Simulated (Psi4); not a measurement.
**SF6 (sulfur hexafluoride) at PBE0/6-31G(d) (spherical functions)**

Aim: the vertical ionisation energy of SF6 (sulfur hexafluoride) at PBE0/6-31G* (spherical functions), from 2 runs. 

The results are computed with Psi4 1.11.

**What is known from experiment.**

The fluorine K-edge absorption of SF₆ gas was measured by photoion yield, with the photon energy calibrated against the Kγ line of helium-like oxygen. The first resonance, a₁g, lies at 688.448 ± 0.06 eV [1]. Earlier measurements tabulated with it fall within about 0.6 eV on either side [1]. Further peaks follow at 692.082, 694.217 and 696.296 eV, each ± 0.06 eV [1], and a t₂g resonance at 699.446 eV [3]. The middle three are blends, so each maximum is better compared with a simulated band than with a single transition. The accompanying TDDFT spectrum was shifted to match the first resonance [3], and therefore does not test its absolute energy.

For F 1s ionisation, an earlier XPS value of 694.6 eV is quoted beside an edge energy about 2.4 eV higher from the calibrated work [1]. The XPS value is the closer to the usual figure of about 695 eV. If it holds, the 696.296 eV peak lies above the threshold.

Hard X-ray photoelectron spectra of the gas show states with two 1s holes and one electron promoted to an empty valence orbital. Relative to the neutral ground state, the fluorine peaks lie near 1478.5 and 1485.0 eV, and the sulphur peak near 5168.5 eV with a shoulder near 5171.0 eV, all ± 0.7 eV [4]. Relativity raises the sulphur energies appreciably, so a calculation must include it.

Potassium-ion energy loss in K + SF₆ collisions gives vertical electron affinities of −2.77 ± 0.14 and −6.33 ± 0.10 eV from fitted peaks [2]. The second is related to a dissociative attachment resonance near 5.4 eV that yields F⁻, a mismatch of 0.9 eV being considered acceptable [2].

A weak feature at lower energy loss gives 0.95 ± 0.11 eV, attributed to intact SF₆⁻ and found to agree with earlier adiabatic affinities [2]. Its reading as a vertical affinity is doubtful, because the S–F bonds lengthen markedly on attachment. An earlier adiabatic value of 0.32 ± 0.15 eV at 0 K, also quoted there [2], is far below the usual value of about 1.0 eV.

Sources

[1] "A new benchmark of soft X-ray transition energies of Ne, CO2, and SF6: paving a pathway towards ppm accuracy" (2022, doi:10.1140/epjd/s10053-022-00355-0)
[2] "SF6 Negative Ion Formation in Charge Transfer Experiments" (2024, doi:10.3390/molecules29174118)
[3] "A new benchmark of soft X-ray transition energies of Ne, CO$_2$, and SF$_6$: paving a pathway towards ppm accuracy" (2022, arXiv:2203.03725)
[4] "Cationic double K-hole pre-edge states of CS2 and SF6" (2017, doi:10.1038/s41598-017-13607-6)

This is context; the session makes no direct comparison.

## 1. The system as given

The species is SF6 (7 atoms), meant as a singlet with charge 0. SMILES: `FS(F)(F)(F)(F)F`. The shape is that of a PBE0-D4/def2-TZVP optimisation.

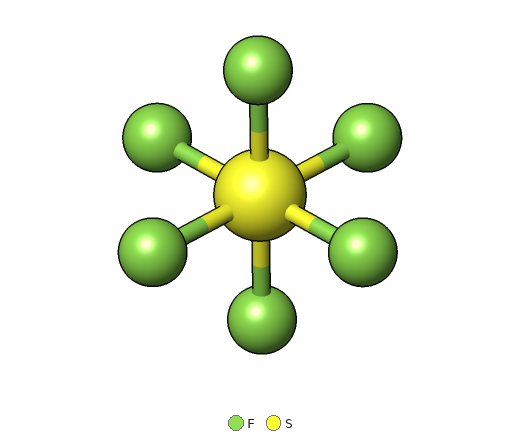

The structure, seen from a chosen angle (fluorine green, sulfur yellow).

## 2. Energy and gradient at PBE0/6-31G(d) (spherical functions)

Input file run.py:

```python
import psi4

psi4.set_memory('2200 MB')
psi4.set_num_threads(1)
psi4.core.set_output_file('output.dat', False)

molecule = psi4.geometry("""
F     -0.566040    -1.308390     0.646140
S      0.000000     0.000000     0.000000
F      1.164640     0.012530     1.045590
F     -1.164600    -0.012550    -1.045640
F      0.565990     1.308430    -0.646120
F     -0.879260     0.858880     0.969040
F      0.879260    -0.858900    -0.969010
symmetry c1
""")

psi4.set_options({
    'basis': '6-31G*',
    'reference': 'rks',
    'puream': True,
    'e_convergence': 1e-09,
    'd_convergence': 1e-08,
    'scf_type': 'pk',
    'dft_radial_points': 99,
    'dft_spherical_points': 590,
})

e_tot, wfn = psi4.gradient("PBE0", return_wfn=True)
print('gradient / Eh bohr^-1')
print(e_tot.np.round(6))
print(f'energy = {wfn.energy():.10f} Eh')
```

Command:

```bash
$ python run.py
```

output.dat:

```text
[...]
  Running in c1 symmetry.
[...]
  Nuclear repulsion =  565.564093798421709
[...]
  Multiplicity = 1
[...]
  Nalpha       = 35
  Nbeta        = 35
[...]
    Number of basis functions: 102
[...]
   @RKS iter   1:  -996.19827427309190    6.51481e-01   7.75114e-03 ADIIS/DIIS
[...]
   @RKS iter   9:  -996.40973477308626   -1.92131e-11   3.85959e-09 DIIS
[...]
    Orbital Energies [Eh]
    ---------------------
    Doubly Occupied:
       1A    -89.486593     2A    -24.845003     3A    -24.844983
       4A    -24.844978     5A    -24.844978     6A    -24.844921
       7A    -24.844918     8A     -8.395866     9A     -6.335463
      10A     -6.335463    11A     -6.335463    12A     -1.446367
      13A     -1.318490    14A     -1.318489    15A     -1.318486
      16A     -1.265088    17A     -1.265087    18A     -0.838388
      19A     -0.688826    20A     -0.688826    21A     -0.688824
      22A     -0.578017    23A     -0.578016    24A     -0.578015
      25A     -0.540882    26A     -0.540881    27A     -0.485738
      28A     -0.485737    29A     -0.485737    30A     -0.482957
      31A     -0.482956    32A     -0.482955    33A     -0.440899
      34A     -0.440899    35A     -0.440899
[...]
  @RKS Final Energy:  -996.40973477308626
   => Energetics <=
    Nuclear Repulsion Energy =            565.5640937984217089
    One-Electron Energy =               -2508.9166487099087135
    Two-Electron Energy =                1013.5943752595829892
    DFT Exchange-Correlation Energy =     -66.6515551211822554
    Empirical Dispersion Energy =           0.0000000000000000
    VV10 Nonlocal Energy =                  0.0000000000000000
    Total Energy =                       -996.4097347730862566
[...]
 Multipole Moments:
 ------------------------------------------------------------------------------------
     Multipole            Electronic (a.u.)      Nuclear  (a.u.)        Total (a.u.)
 ------------------------------------------------------------------------------------
 L = 1.  Multiply by 2.5417464519 to convert [e a0] to [Debye]
 Dipole X            :          0.0000093            0.0000021            0.0000114
 Dipole Y            :         -0.0000093            0.0000000           -0.0000093
 Dipole Z            :          0.0000007            0.0000000            0.0000007
 Magnitude           :                                                    0.0000147
[...]
  -Total Gradient:
     Atom            X                  Y                   Z
    ------   -----------------  -----------------  -----------------
       1        0.006866911760     0.015867543526    -0.007796575552
       2        0.000003359115    -0.000004359859     0.000000331764
       3       -0.014132488548    -0.000174439326    -0.012673557728
       4        0.014136947963     0.000170099517     0.012664845185
       5       -0.006871765535    -0.015857578149     0.007796940046
       6        0.010641678468    -0.010378237820    -0.011731233725
       7       -0.010644668253     0.010377021847     0.011739283066
[...]
```

On the terminal:

```text
gradient / Eh bohr^-1
[[ 6.8670e-03  1.5868e-02 -7.7970e-03]
 [ 3.0000e-06 -4.0000e-06  0.0000e+00]
 [-1.4132e-02 -1.7400e-04 -1.2674e-02]
 [ 1.4137e-02  1.7000e-04  1.2665e-02]
 [-6.8720e-03 -1.5858e-02  7.7970e-03]
 [ 1.0642e-02 -1.0378e-02 -1.1731e-02]
 [-1.0645e-02  1.0377e-02  1.1739e-02]]
energy = -996.4097347731 Eh
```

It took 16 s on 1 thread of AMD EPYC 9R45 (Zen 5), shared host; peak memory 0.92 GiB.

## 3. The doublet cation

Input file f6s.inp:

```
memory 2200 mb

molecule system {
  1 2
  F     -0.566040    -1.308390     0.646140
  S      0.000000     0.000000     0.000000
  F      1.164640     0.012530     1.045590
  F     -1.164600    -0.012550    -1.045640
  F      0.565990     1.308430    -0.646120
  F     -0.879260     0.858880     0.969040
  F      0.879260    -0.858900    -0.969010
  symmetry c1
  no_reorient
  no_com
}

set globals {
  reference            uks
  puream               true
  e_convergence        1e-09
  d_convergence        1e-08
  scf_type             pk
  dft_radial_points    99
  dft_spherical_points 590
  maxiter              100
}

energy_value, wavefunction = gradient('pbe0/6-31G*', return_wfn=True)
oeprop(wavefunction, 'QUADRUPOLE', 'MAYER_INDICES', 'MULLIKEN_CHARGES', title='PBE0')
print_variables()
```

Command:

```bash
$ psi4 -n 1 f6s.inp f6s.out
```

f6s.out:

```text
[...]
  Running in c1 symmetry.
[...]
  Nuclear repulsion =  565.564093798421709
[...]
  Multiplicity = 2
[...]
  Nalpha       = 35
  Nbeta        = 34
[...]
    Number of basis functions: 102
[...]
   @UKS iter   1:  -995.66538497636589    1.18437e+00   7.14285e-03 DIIS/ADIIS
[...]
   @UKS iter  33:  -995.86983822748107   -5.58202e-11   9.11070e-09 DIIS
[...]
   @S^2 Observed:                7.530585109E-01
[...]
    Orbital Energies [Eh]
    ---------------------
    Alpha Occupied:
       1A    -89.768336     2A    -25.154321     3A    -25.154301
       4A    -25.154299     5A    -25.154293     6A    -25.154241
       7A    -25.154236     8A     -8.679249     9A     -6.618670
      10A     -6.618670    11A     -6.618650    12A     -1.740668
      13A     -1.614867    14A     -1.614864    15A     -1.614661
      16A     -1.562252    17A     -1.562248    18A     -1.122199
      19A     -0.974268    20A     -0.974265    21A     -0.972138
      22A     -0.874461    23A     -0.874457    24A     -0.862287
      25A     -0.825850    26A     -0.825847    27A     -0.787743
      28A     -0.785623    29A     -0.785618    30A     -0.770758
      31A     -0.770048    32A     -0.770045    33A     -0.748256
      34A     -0.733569    35A     -0.733566
[...]
  @UKS Final Energy:  -995.86983822748107
   => Energetics <=
    Nuclear Repulsion Energy =            565.5640937984217089
    One-Electron Energy =               -2488.7281910031442749
    Two-Electron Energy =                 993.5190586407536557
    DFT Exchange-Correlation Energy =     -66.2247996635122007
    Empirical Dispersion Energy =           0.0000000000000000
    VV10 Nonlocal Energy =                  0.0000000000000000
    Total Energy =                       -995.8698382274810683
  UHF NO Occupations:
  HONO-2 :   33  A 1.9996084
  HONO-1 :   34  A 1.9996083
[...]
  -Total Gradient:
     Atom            X                  Y                   Z
    ------   -----------------  -----------------  -----------------
       1        0.005461251784     0.012621909721    -0.006194505833
       2        0.000000899471    -0.000003624176     0.000000365296
       3       -0.011246498299    -0.000140844957    -0.010082527208
       4        0.011250724203     0.000137496804     0.010075041024
       5       -0.005464554243    -0.012613252025     0.006193710176
       6        0.008462224445    -0.008246835526    -0.009330781635
       7       -0.008464072265     0.008245201436     0.009338733833
[...]
 Multipole Moments:
 ------------------------------------------------------------------------------------
     Multipole            Electronic (a.u.)      Nuclear  (a.u.)        Total (a.u.)
 ------------------------------------------------------------------------------------
 L = 1.  Multiply by 2.5417464519 to convert [e a0] to [Debye]
 Dipole X            :          0.0001639           -0.0001701           -0.0000061
 Dipole Y            :          0.0000001            0.0000000            0.0000001
 Dipole Z            :          0.0000017            0.0000000            0.0000017
 Magnitude           :                                                    0.0000064
 L = 2.  Multiply by 1.3450342976 to convert [e a0^2] to [Debye ang]
 Quadrupole XX       :       -183.9695191          157.4718021          -26.4977170
 Quadrupole XY       :         -0.0519202           -0.0002315           -0.0521517
[...]
  Mulliken Charges: (a.u.)
   Center  Symbol    Alpha    Beta     Spin     Total
       1     F     4.66227  4.48504  0.17723 -0.14732
       2     S     7.02634  7.08977 -0.06344  1.88389
       3     F     4.66228  4.48503  0.17725 -0.14731
       4     F     4.66228  4.48502  0.17726 -0.14731
       5     F     4.66227  4.48504  0.17723 -0.14732
       6     F     4.66228  4.48504  0.17724 -0.14732
       7     F     4.66228  4.48505  0.17723 -0.14732
   Total alpha = 35.00000, Total beta = 34.00000, Total charge =  1.00000
  Mayer Bond Indices:
[...]
```

Wall time 53 s (1 thread of AMD EPYC 9R45 (Zen 5), shared host); peak memory 0.92 GiB.

## 4. Summary of results

Level: PBE0/6-31G* (spherical functions).

| quantity | value |
| --- | --- |
| singlet SF6: total energy | -996.40973 Eh |
| singlet SF6: dipole moment | 0.00 D |
| singlet SF6: HOMO energy | -12.00 eV |
| singlet SF6: LUMO energy | -0.85 eV |
| singlet SF6: HOMO–LUMO gap | 11.15 eV |
| singlet SF6: largest force on an atom | 0.976 eV/Å |
| doublet cation: total energy | -995.86984 Eh |
| doublet cation: HOMO energy (highest over α and β) | -19.47 eV |
| doublet cation: LUMO energy (lowest over α and β) | -17.39 eV |
| doublet cation: ⟨S²⟩ | 0.753 |
| doublet cation: largest force on an atom | 0.777 eV/Å |
| vertical ionisation energy (to the doublet cation) | 14.691 eV |

In words: Removing an electron at fixed nuclei costs 14.69 eV (1417 kJ/mol). The largest force (singlet SF6) is 0.98 eV/Å: the shape isn't a stationary point for this species at this level. The negative HOMO energy of the first species, 12.00 eV, lies 2.69 eV below that difference. Mulliken charges (doublet cation) run from -0.15 on F1 to +1.88 on S2.
